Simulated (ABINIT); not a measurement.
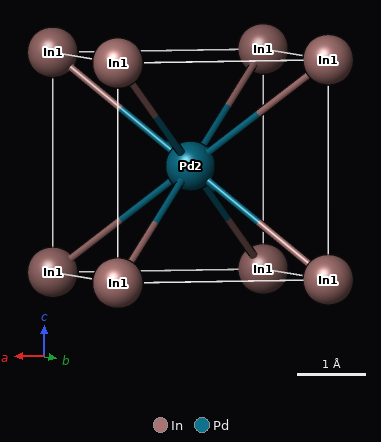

Figure 1. The structure (ball-and-stick view of the cell of the calculation, seen at an oblique angle; atoms are numbered from 1 in the order of the input). An atom can appear more than once, as a periodic image.

## Optical-spectrum calculation of InPd (part 1 of 2)

System: InPd (Pm-3m, 2 atoms in the cell).
Method: Kohn-Sham DFT of a periodic cell, PBE, PseudoDojo NC SR PBE v0.4.1 standard, no spin polarisation (ABINIT 10.8.3).

The structure derives from a Materials Project entry.

Input:
```
# Datasets
ndtset 3

# Pseudopotentials
pp_dirpath "./"
pseudos "In.upf, Pd.upf"

# Structure
acell 3.27188478 3.27188478 3.27188478 Angstrom
rprim
     1.0000000000     0.0000000000     0.0000000000
     0.0000000000     1.0000000000     0.0000000000
     0.0000000000     0.0000000000     1.0000000000
ntypat 2
znucl 49 46
natom 2
typat 1 2
xred
            0.0            0.0            0.0
            1/2            1/2            1/2

# Plane-wave basis
ecut 35.0

# k points
ngkpt 12 12 12
nshiftk 1
shiftk 0.5 0.5 0.5
istwfk *1

# Exchange and correlation
ixc 11

# Bands and occupations
occopt 3
tsmear 0.00499791

# SCF cycle
nstep 80

# Output
iomode 3
prteig 0
prtebands 0

# Dataset 1: ground state
nband1 20
tolvrs1 1.0e-12
prtden1 1
prtwf1 0
kptopt1 1

# Dataset 2: empty bands at fixed density
iscf2 -3
getden2 1
nband2 26
nbdbuf2 4
tolwfr2 1.0e-12
nstep2 120
prtden2 0
kptopt2 1

# Dataset 3: wave functions and velocity matrix elements in the full zone
optdriver3 8
wfk_task3 "wfk_optics_fullbz"
getwfk3 2
nband3 22
kptopt3 1
prtevk3 1
inclvkb3 2
```

File optic.abi:
```
&FILES
 ddkfile_1 = 'runo_DS3_1_EVK.nc',
 ddkfile_2 = 'runo_DS3_2_EVK.nc',
 ddkfile_3 = 'runo_DS3_3_EVK.nc',
 wfkfile = 'runo_DS3_WFK.nc'
/
&PARAMETERS
 broadening = 0.003675,
 domega = 0.002,
 maxomega = 0.8,
 scissor = 0.000000,
 tolerance = 0.002
/
&COMPUTATIONS
 num_lin_comp = 1,
 lin_comp = 11,
 num_nonlin_comp = 0
/
```

Hardware: 1 thread of Arm Neoverse V2, 112 GiB of memory available, shared host.

Command:
```bash
abinit run.abi > log 2>&1
optic optic.abi > optic.log 2>&1
```

The program's output:
```
.Version 10.8.3 of ABINIT
 DATASET    1 : space group Pm -3 m (#221); Bravais cP (primitive cubic)
================================================================================
 Values of the parameters that define the memory need for DATASET  1.
     intxc =       0    ionmov =       0      iscf =       7    lmnmax =       6
     lnmax =       6     mgfft =      36  mpssoang =       3    mqgrid =    3001
     natom =       2  nloc_mem =       1    nspden =       1   nspinor =       1
    nsppol =       1      nsym =      48    n1xccc =    2501    ntypat =       2
    occopt =       3   xclevel =       2
       mpw =        2353          nfft =       46656          nkpt =          56
================================================================================
================================================================================

 DATASET    2 : space group Pm -3 m (#221); Bravais cP (primitive cubic)
================================================================================
 Values of the parameters that define the memory need for DATASET  2.
     intxc =       0    ionmov =       0      iscf =      -3    lmnmax =       6
     lnmax =       6     mgfft =      36  mpssoang =       3    mqgrid =    3001
     natom =       2  nloc_mem =       1    nspden =       1   nspinor =       1
    nsppol =       1      nsym =      48    n1xccc =    2501    ntypat =       2
    occopt =       3   xclevel =       2
       mpw =        2353          nfft =       46656          nkpt =          56
================================================================================
================================================================================

 DATASET    3 : space group Pm -3 m (#221); Bravais cP (primitive cubic)
================================================================================
 Values of the parameters that define the memory need for DATASET  3.
     intxc =       0    ionmov =       0      iscf =       7    lmnmax =       6
     lnmax =       6     mgfft =      36  mpssoang =       3    mqgrid =    3001
     natom =       2  nloc_mem =       1    nspden =       1   nspinor =       1
    nsppol =       1      nsym =      48    n1xccc =    2501    ntypat =       2
    occopt =       3   xclevel =       2
       mpw =        2353          nfft =       46656          nkpt =          56
================================================================================
================================================================================

--------------------------------------------------------------------------------
------------- Echo of variables that govern the present computation ------------
--------------------------------------------------------------------------------
 -outvars: echo values of preprocessed input variables --------
            acell      6.1829661497E+00  6.1829661497E+00  6.1829661497E+00 Bohr
              amu      1.14820000E+02  1.06420000E+02
             ecut      3.50000000E+01 Hartree
           getden1          0
           getden2          1
           getden3          0
           getwfk1          0
           getwfk2          0
           getwfk3          2
             iscf1          7
             iscf2         -3
             iscf3          7
              ixc          11
           jdtset        1    2    3
                       outvar_i_n : Printing only first  50 k-points.
         kptrlatt       12    0    0      0   12    0      0    0   12
          kptrlen      7.41955938E+01
            natom           2
            nband1         20
            nband2         26
            nband3         22
           nbdbuf1          0
           nbdbuf2          4
           nbdbuf3          0
           ndtset           3
            ngfft          36      36      36
             nkpt          56
            nstep1         80
            nstep2        120
            nstep3         80
             nsym          48
           ntypat           2
                       prtocc : prtvol=0, do not print more k-points.
                       prtocc : prtvol=0, do not print more k-points.
                       prtocc : prtvol=0, do not print more k-points.
           occopt           3
        optdriver1          0
        optdriver2          0
        optdriver3          8
           prtden1          1
           prtden2          0
           prtden3          1
        prtebands           0
           prteig           0
           prtevk1          0
           prtevk2          0
           prtevk3          1
            prtwf1          0
            prtwf2          1
            prtwf3          1
           shiftk      5.00000000E-01  5.00000000E-01  5.00000000E-01
          spgroup         221
           tolvrs1     1.00000000E-12
           tolvrs2     0.00000000E+00
           tolvrs3     0.00000000E+00
           tolwfr1     0.00000000E+00
           tolwfr2     1.00000000E-12
           tolwfr3     0.00000000E+00
           tsmear      4.99791000E-03 Hartree
            typat      1  2
         wfk_task1          0
         wfk_task2          0
         wfk_task3          7
                       outvars : Printing only first  50 k-points.
           xangst      0.0000000000E+00  0.0000000000E+00  0.0000000000E+00
                       1.6359423900E+00  1.6359423900E+00  1.6359423900E+00
            xcart      0.0000000000E+00  0.0000000000E+00  0.0000000000E+00
                       3.0914830749E+00  3.0914830749E+00  3.0914830749E+00
             xred      0.0000000000E+00  0.0000000000E+00  0.0000000000E+00
                       5.0000000000E-01  5.0000000000E-01  5.0000000000E-01
            znucl       49.00000   46.00000

================================================================================

 chkinp: Checking input parameters for consistency, jdtset=   1.

 chkinp: Checking input parameters for consistency, jdtset=   2.

 chkinp: Checking input parameters for consistency, jdtset=   3.

================================================================================
== DATASET  1 ==================================================================

--- !DatasetInfo
iteration_state: {dtset: 1, }
dimensions: {natom: 2, nkpt: 56, mband: 20, nsppol: 1, nspinor: 1, nspden: 1, mpw: 2353, }
cutoff_energies: {ecut:  35.0, pawecutdg:  -1.0, }
electrons: {nelect:   3.10000000E+01, charge:   0.00000000E+00, occopt:   3.00000000E+00, tsmear:   4.99791000E-03, }
meta: {optdriver: 0, ionmov: 0, optcell: 0, iscf: 7, paral_kgb: 0, }
...

 Exchange-correlation functional for the present dataset will be:
  GGA: Perdew-Burke-Ernzerhof functional - ixc=11
  J.P.Perdew, K.Burke, M.Ernzerhof, PRL 77, 3865 (1996)

 Real(R)+Recip(G) space primitive vectors, cartesian coordinates (Bohr,Bohr^-1):
 R(1)=  6.1829661  0.0000000  0.0000000  G(1)=  0.1617347  0.0000000  0.0000000
 R(2)=  0.0000000  6.1829661  0.0000000  G(2)=  0.0000000  0.1617347  0.0000000
 R(3)=  0.0000000  0.0000000  6.1829661  G(3)=  0.0000000  0.0000000  0.1617347
 Unit cell volume ucvol=  2.3636905E+02 bohr^3
 Angles (23,13,12)=  9.00000000E+01  9.00000000E+01  9.00000000E+01 degrees

 getcut: wavevector=  0.0000  0.0000  0.0000  ngfft=  36  36  36
         ecut(hartree)=     35.000   => boxcut(ratio)=   2.18628

--- Pseudopotential description ------------------------------------------------
- pspini: atom type   1  psp file is ./In.upf
  49.00000  13.00000  171031                  znucl, zion, pspdat
12 -101130 2 -1 1964                          pspcod,pspxc,lmax,lloc,mmax
     nproj     2     2     2

- pspini: atom type   2  psp file is ./Pd.upf
  46.00000  18.00000  171031                  znucl, zion, pspdat
12 -101130 2 -1 1252                          pspcod,pspxc,lmax,lloc,mmax
     nproj     2     2     2

   1.59398818E+03                                ecore*ucvol(ha*bohr**3)
--------------------------------------------------------------------------------

================================================================================

--- !BeginCycle
iteration_state: {dtset: 1, }
solver: {iscf: 7, nstep: 80, nline: 4, wfoptalg: 0, }
tolerances: {tolvrs: 1.00E-12, }
...

     iter   Etot(hartree)      deltaE(h)  residm     vres2
 ETOT  1  -201.11445152722    -2.011E+02 3.810E-01 1.638E+03
 ETOT  2  -201.03854503301     7.591E-02 1.123E-01 4.097E+03
 ETOT  3  -201.92749607689    -8.890E-01 2.937E-02 2.322E+02
 ETOT  4  -201.96319188960    -3.570E-02 8.591E-03 6.220E+01
 ETOT  5  -201.97620132614    -1.301E-02 2.413E-03 6.998E-01
 ETOT  6  -201.97630881569    -1.075E-04 2.357E-03 1.031E-01
 ETOT  7  -201.97632871960    -1.990E-05 8.389E-04 4.348E-03
 ETOT  8  -201.97632962865    -9.090E-07 1.395E-03 2.291E-05
 ETOT  9  -201.97632963390    -5.252E-09 1.050E-03 2.209E-06
 ETOT 10  -201.97632963437    -4.667E-10 9.058E-04 1.220E-09
 ETOT 11  -201.97632963436     1.961E-12 8.481E-04 2.712E-12
 ETOT 12  -201.97632963435     9.152E-12 6.407E-04 3.393E-12
 ETOT 13  -201.97632963436    -8.811E-12 5.376E-04 9.167E-14

 At SCF step   13       vres2   =  9.17E-14 < tolvrs=  1.00E-12 =>converged.

 Cartesian components of stress tensor (hartree/bohr^3)
  sigma(1 1)= -9.27287470E-05  sigma(3 2)=  0.00000000E+00
  sigma(2 2)= -9.27287470E-05  sigma(3 1)=  0.00000000E+00
  sigma(3 3)= -9.27287470E-05  sigma(2 1)=  0.00000000E+00
```
